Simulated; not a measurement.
# Ir: a line through an energy map, part 2 of 2

One line of a two-coordinate grid on Ir (Fm-3m, No. 225; 2 atoms in the cell): amplitude of mode 6 (179 cm⁻¹) is varied, at amplitude of mode 4 (142 cm⁻¹) = −0.103 Å.

DFT PBE, scalar-relativistic, plane waves, PAW.

**7. Point (−0.103 Å, −0.046 Å)**

File input.yaml:

```yaml
crystal:
  lattice:
    - [0.0, -1.9351816027, -1.9351816027]
    - [0.0, 1.9351816027, -1.9351816027]
    - [3.8703632054, 0.0, 0.0]
  atoms:
    - { symbol: Ir, position: [0.5266124895, 0.4733875105, 0.4881148105] }
    - { symbol: Ir, position: [-0.0266124895, 0.0266124895, 0.0118851895] }
basis:
  ecutwfc: 420
kpoints:
  mp_grid: { grid: [16, 16, 12] }
hamiltonian:
  xc: pbe
  pseudopotentials: { kind: paw, paw: { folder: soft_1 } }
scf:
  occupations: { method: gaussian, width: 0.15 }
output:
  forces: true
  stress: true
  eigenvalues: true
```

On the command line:

```
$ dft run input.yaml --threads 2 --pin off --max-ram 4096MiB --backend cpu --events-out ev --progress --plain --runs-dir out
```

Standard output (excerpt; [...] marks lines left out):

```text
Warning: RAYON_NUM_THREADS=2 ignored (pool sized by the plan → 2); use --threads N
[...]
Pseudopotentials: kind: paw
Pseudopotential: Ir, paw, valence charge 17, recommended cutoff 420 eV (normal), <dir>
Functional definition: PBE
[...]
Crystal: 2 atoms, lattice volume = 28.988 Å³
Basis set: ecut = 420 eV, 569 PW (Γ), exchange–correlation on 40×40×54 points (8 copies of the dense FFT grid, shifted against one another)
Bands: 21, of which v1, the nominal top of the filled ones, is band 17 counted from 1 (16 counted from 0)
Symmetry: 4 space group operations
Space group: C2/m (ITA 12), of the structure as read, at distance tolerance 3.1e-5 Å
k-points: 826 of 3072
[...]
SCF iter   1: F=—  HF=-23873.623588 eV  |F-HF|=—  |Δ(HF+E_count)|=         —  Δρ=4.87e-2  dr2=5.10e-1  ethr=3.10e-3  ⟨swp⟩=4.4  Hψ=66010  notcnv=0
[...]
SCF iter   7: F=-23873.465328 eV  HF=-23873.465328 eV  |F-HF|=4.75e-9  |Δ(HF+E_count)|=   1.03e-7  Δρ=1.40e-5  dr2=2.10e-8  ethr=2.94e-10  ⟨swp⟩=5.7  Hψ=74990  notcnv=0
[...]
SCF converged after 7 iterations
Free energy (F): -23873.465328 eV
[...]
E sigma→0 (E₀):  -23873.453993 eV
Entropy (-TS):   -0.022671 eV (-11.335 meV/atom)
Fermi energy:    25.066182 eV
[...]
--- Forces (eV/Å), atoms counted from 1 ---
  atom   1  Ir     1.23916718     1.58052695     0.00000000
  atom   2  Ir    -1.23916718    -1.58052695     0.00000000
[...]
--- Stress (GPa, compression-positive) ---
        8.450098       5.973945       0.000000
        5.973945       7.974135       0.000000
        0.000000       0.000000      -0.454137
  P = ⅓ Tr σ = 5.3234 GPa (53.234 kbar)
--- Band table (eV; the first three rows and the last of 826) ---
  k-point 0: bands = ["-67.8452", "-67.7534", "-25.0365", "-24.5703", "-24.5354", "-24.2790", "-24.2738", "-24.2662", "14.1593", "17.3533", "17.9509", "21.1083", "21.1478", "21.4603", "23.6434", "23.9820", "25.7546", "26.1168", "26.5004", "26.8336", "35.0954"]
[...]
```

Wall time 22 s (2 threads of Arm Neoverse N1, shared host); peak memory 0.62 GiB.

That is 207 meV from the zero.

**8. Point (−0.103 Å, −0.023 Å)**

input.yaml, as its differences from that of step 7:

```diff
@@ -6,4 +6,4 @@
   atoms:
-    - { symbol: Ir, position: [0.5266124895, 0.4733875105, 0.4881148105] }
-    - { symbol: Ir, position: [-0.0266124895, 0.0266124895, 0.0118851895] }
+    - { symbol: Ir, position: [0.5266124895, 0.4733875105, 0.4940574053] }
+    - { symbol: Ir, position: [-0.0266124895, 0.0266124895, 0.0059425947] }
 basis:
```

On the command line:

```
$ dft run input.yaml --threads 2 --pin off --max-ram 4096MiB --backend cpu --events-out ev --progress --plain --runs-dir out
```

Standard output (excerpt; [...] marks lines left out):

```text
[...]
SCF converged after 7 iterations
Free energy (F): -23873.507484 eV
[...]
E sigma→0 (E₀):  -23873.495728 eV
Entropy (-TS):   -0.023512 eV (-11.756 meV/atom)
Fermi energy:    25.049211 eV
[...]
--- Forces (eV/Å), atoms counted from 1 ---
  atom   1  Ir     0.60173882     1.51722126     0.00000000
  atom   2  Ir    -0.60173882    -1.51722126     0.00000000
[...]
--- Stress (GPa, compression-positive) ---
        6.918684       3.000859       0.000000
        3.000859       6.881632       0.000000
        0.000000       0.000000      -1.377266
  P = ⅓ Tr σ = 4.1410 GPa (41.410 kbar)
--- Band table (eV; the first three rows and the last of 826) ---
  k-point 0: bands = ["-67.8414", "-67.7533", "-25.0271", "-24.5637", "-24.5261", "-24.2781", "-24.2764", "-24.2664", "14.1594", "17.3667", "17.9863", "21.1448", "21.1682", "21.4227", "23.6710", "24.0125", "25.7588", "26.1197", "26.4902", "26.7509", "35.1568"]
[...]
```

Run time: 21 s. Hardware: 2 threads of Arm Neoverse N1, shared host; peak memory 0.62 GiB.

That is 165 meV from the zero.

**9. Variant: dr2_threshold 1.0e-05, preconditioner ldos, ecutwfc left out**

input.yaml, as its differences from that of step 8:

```diff
@@ -8,4 +8,2 @@
     - { symbol: Ir, position: [-0.0266124895, 0.0266124895, 0.0059425947] }
-basis:
-  ecutwfc: 420
 kpoints:
@@ -17,5 +15,7 @@
   occupations: { method: gaussian, width: 0.15 }
+  convergence: { dr2_threshold: 1.0e-05 }
+  mixing: { preconditioner: ldos }
 output:
   forces: true
+  eigenvalues: true
   stress: true
-  eigenvalues: true
```

On the command line:

```
$ dft run input.yaml --threads 2 --pin off --max-ram 4096MiB --backend cpu --events-out ev --progress --plain --runs-dir out
```

Standard output (excerpt; [...] marks lines left out):

```text
Warning: scf.convergence.dr2_threshold = 1e-5 eV is looser than this run's default, which is 1e-7 eV or tighter. The error in the forces grows as the threshold's square root, so leave the key out unless less accurate forces are enough
Warning: output.stress: scf.convergence.dr2_threshold = 1e-5 eV is looser than the 2e-10 eV advised for a printed stress (1e-10 eV for each atom of the cell: 2). What an SCF threshold leaves in a stress goes as its square root, and in the free energy as the threshold itself, and one [...]
Warning: RAYON_NUM_THREADS=2 ignored (pool sized by the plan → 2); use --threads N
[...]
[... 3 set-up lines as earlier in the session ...]
[...]
Crystal: 2 atoms, lattice volume = 28.988 Å³
Basis set: ecut = 420 eV, 569 PW (Γ), exchange–correlation on 40×40×54 points (8 copies of the dense FFT grid, shifted against one another)
Bands: 21, of which v1, the nominal top of the filled ones, is band 17 counted from 1 (16 counted from 0)
[... 2 set-up lines as earlier in the session ...]
k-points: 826 of 3072
[...]
SCF iter   1: F=—  HF=-23873.662247 eV  |F-HF|=—  |Δ(HF+E_count)|=         —  Δρ=4.86e-2  dr2=5.01e-1  ethr=3.10e-3  ⟨swp⟩=4.4  Hψ=65981  notcnv=0
[...]
SCF iter   6: F=-23873.507483 eV  HF=-23873.507484 eV  |F-HF|=5.52e-8  |Δ(HF+E_count)|=   3.59e-6  Δρ=3.14e-5  dr2=2.11e-7  ethr=1.24e-8  ⟨swp⟩=6.3  Hψ=71299  notcnv=0
[...]
SCF converged after 6 iterations
Free energy (F): -23873.507483 eV
[...]
E sigma→0 (E₀):  -23873.495728 eV
Entropy (-TS):   -0.023511 eV (-11.756 meV/atom)
Fermi energy:    25.049371 eV
[...]
--- Forces (eV/Å), atoms counted from 1 ---
  atom   1  Ir     0.60188916     1.51730052     0.00000000
  atom   2  Ir    -0.60188916    -1.51730052     0.00000000
[...]
--- Stress (GPa, compression-positive) ---
        6.919064       3.001047       0.000000
        3.001049       6.881644       0.000000
        0.000000       0.000000      -1.377515
  P = ⅓ Tr σ = 4.1411 GPa (41.411 kbar)
--- Band table (eV; the first three rows and the last of 826) ---
  k-point 0: bands = ["-67.8411", "-67.7530", "-25.0269", "-24.5634", "-24.5258", "-24.2779", "-24.2761", "-24.2661", "14.1594", "17.3668", "17.9864", "21.1450", "21.1683", "21.4228", "23.6712", "24.0127", "25.7590", "26.1198", "26.4903", "26.7509", "35.1568"]
[...]
```

It took 21 s on 2 threads of Arm Neoverse N1, shared host; peak memory 0.61 GiB.

| run | ending | energy change | pressure (GPa) | gap (eV) | force (eV/Å) | cycles | time |
| --- | --- | --- | --- | --- | --- | --- | --- |
| step 8 | converged | 0 | 4.1 | 0.00 | 1.63 | 7 | 21 s |
| variant | converged | 0.0 meV/atom | 4.1 | 0.00 | 1.63 | 6 | 21 s |

Same state: the changed convergence setting and mixing leaves the energy within 0.5 meV/atom. Cost: 6 SCF cycles against 7.

**10. Point (−0.103 Å, 0.000 Å)**

input.yaml, as its differences from that of step 8:

```diff
@@ -6,4 +6,4 @@
   atoms:
-    - { symbol: Ir, position: [0.5266124895, 0.4733875105, 0.4940574053] }
-    - { symbol: Ir, position: [-0.0266124895, 0.0266124895, 0.0059425947] }
+    - { symbol: Ir, position: [0.5266124895, 0.4733875105, 0.5] }
+    - { symbol: Ir, position: [-0.0266124895, 0.0266124895, 0.0] }
 basis:
```

On the command line:

```
$ dft run input.yaml --threads 2 --pin off --max-ram 4096MiB --backend cpu --events-out ev --progress --plain --runs-dir out
```

Standard output (excerpt; [...] marks lines left out):

```text
Warning: RAYON_NUM_THREADS=2 ignored (pool sized by the plan → 2); use --threads N
[...]
[... 3 set-up lines as earlier in the session ...]
[...]
Crystal: 2 atoms, lattice volume = 28.988 Å³
Basis set: ecut = 420 eV, 569 PW (Γ), exchange–correlation on 40×40×54 points (8 copies of the dense FFT grid, shifted against one another)
Bands: 21, of which v1, the nominal top of the filled ones, is band 17 counted from 1 (16 counted from 0)
Symmetry: 8 space group operations
Space group: Cmcm (ITA 63), of the structure as read, at distance tolerance 3.1e-5 Å
k-points: 511 of 3072
[...]
SCF iter   1: F=—  HF=-23873.674737 eV  |F-HF|=—  |Δ(HF+E_count)|=         —  Δρ=4.86e-2  dr2=4.97e-1  ethr=3.10e-3  ⟨swp⟩=4.4  Hψ=40743  notcnv=0
[...]
SCF iter   7: F=-23873.521243 eV  HF=-23873.521243 eV  |F-HF|=2.33e-10  |Δ(HF+E_count)|=   1.35e-8  Δρ=1.94e-6  dr2=2.90e-10  ethr=7.46e-11  ⟨swp⟩=2.0  Hψ=35694  notcnv=0
[...]
SCF converged after 7 iterations
Free energy (F): -23873.521243 eV
[...]
E sigma→0 (E₀):  -23873.509310 eV
Entropy (-TS):   -0.023867 eV (-11.933 meV/atom)
Fermi energy:    25.042786 eV
[...]
--- Forces (eV/Å), atoms counted from 1 ---
  atom   1  Ir     0.00000000     1.49535806     0.00000000
  atom   2  Ir     0.00000000    -1.49535806     0.00000000
[...]
--- Stress (GPa, compression-positive) ---
        6.397439       0.000000       0.000000
        0.000000       6.523449       0.000000
        0.000000       0.000000      -1.671085
  P = ⅓ Tr σ = 3.7499 GPa (37.499 kbar)
--- Band table (eV; the first three rows and the last of 511) ---
  k-point 0: bands = ["-67.8399", "-67.7530", "-25.0240", "-24.5613", "-24.5227", "-24.2776", "-24.2775", "-24.2660", "14.1594", "17.3712", "17.9983", "21.1594", "21.1750", "21.4081", "23.6805", "24.0229", "25.7603", "26.1207", "26.4868", "26.7229", "35.1775"]
[...]
```

Run time: 14 s. Hardware: 2 threads of Arm Neoverse N1, shared host; peak memory 0.49 GiB.

That is 152 meV from the zero.

**11. The line in numbers**

What follows sums up all 2 parts.

```
amplitude of mode 6 (179 cm⁻¹), largest displacement (Å)  step  energy (meV)  slope (meV per Å)  pressure (GPa)  largest force on an atom (eV/Å)
                                                  −0.115     3           525              −6824            13.8                             3.96
                                                  −0.092     4           386              −5318            10.2                             3.23
                                                  −0.069     6           280              −3859             7.3                             2.56
                                                  −0.046     7           207              −2478             5.3                             2.01
                                                  −0.023     8           165              −1203             4.1                             1.63
                                                   0.000    10           152                  0             3.8                             1.50
                                                   0.023     –           165               1203             4.1                             1.63
                                                   0.046     –           207               2478             5.3                             2.01
                                                   0.069     –           280               3859             7.3                             2.56
                                                   0.092     –           386               5318            10.2                             3.23
                                                   0.115     –           525               6824            13.8                             3.96
```

Energies count from the relaxed high-symmetry cell. Rows without a step come from runs not printed here or follow by symmetry. Slopes come from the forces (and the stress, where the cell changes), not from differences of energies.

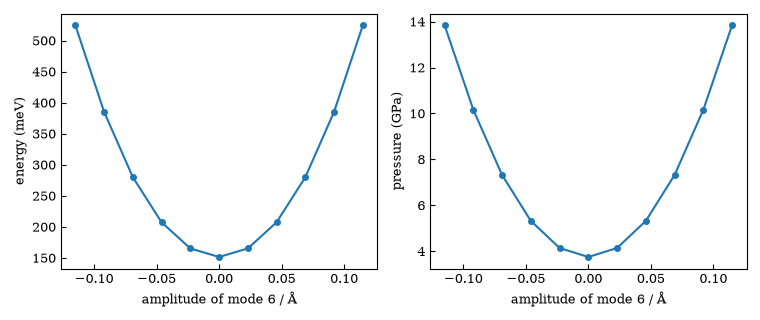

Energy and pressure along the line.

| run | outcome |
| --- | --- |
| step 5, run with accuracy high, ecutwfc left out (against step 4) | 0.0 meV/atom |
| step 9, run with dr2_threshold 1.0e-05, preconditioner ldos, ecutwfc left out (against step 8) | 0.0 meV/atom |

**Reading.** The lowest point of the line is at 0.000 Å, 152 meV from the zero. A fit to energies and slopes at the lowest point and its two neighbours puts the minimum at 0.0000 Å, with a curvature of about 52000 meV per Å². The highest point computed, at −0.115 Å, lies 374 meV above the lowest. This is one cut through a surface in two coordinates; the map's lowest point lies off it. The runs treat Ir without spin-orbit coupling.
